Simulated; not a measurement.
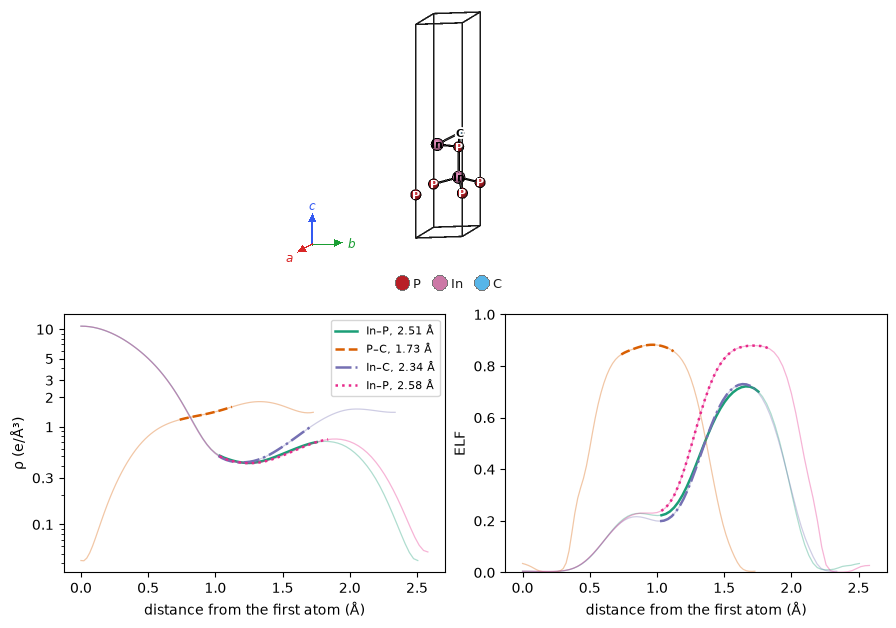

*In$_{2}$P$_{2}$C (slab). Valence electron density and electron localisation function along straight lines between neighbouring atoms. Thin, pale parts lie inside the atomic spheres. The structure is drawn too.*

Not relaxed (largest force 1.6 eV/Å); the SCF solution may not be the lowest one; PAW files of the earlier set (soft_1); the program warned that a starting moment wasn't kept; spin-polarised, but the moments vanished.

All numbers below come from DFT PBE, scalar-relativistic, plane waves, PAW.

The density is the valence pseudo-density of a PAW calculation; it isn't the true density close to the nuclei.

Q: What can be read from the curves?

A: In–P (2.51 Å): ρ at the midpoint is about 0.43 e/Å³; the ELF peaks at about 0.70 in the valence shell of P, 0.8 Å from its nucleus, and is about 0.35 at the midpoint.
P–C (1.73 Å): ρ is about 1.3 e/Å³ halfway; the ELF peaks at about 0.90 between the atoms.
In–C (2.34 Å): ρ at the midpoint is about 0.43 e/Å³; the ELF peaks at about 0.75 in the valence shell of C, 0.7 Å from its nucleus, and is about 0.25 at the midpoint.
In–P (2.58 Å): ρ is about 0.43 e/Å³ halfway; the ELF peaks at about 0.90 in the valence shell of P, 0.9 Å from its nucleus, and is about 0.55 at the midpoint.

The PBE relaxation behind this (5 atoms in its input) took 3.4 min of wall time on 2 threads of Intel Xeon Platinum 8488C (Sapphire Rapids), with a peak memory of 0.75 GiB. The command was `dft run input.yaml --threads 2 --pin off --max-ram 6144MiB --backend cpu --events-out ev --progress --plain --runs-dir out`. The host was shared, so the time is rough. The program was a development build.
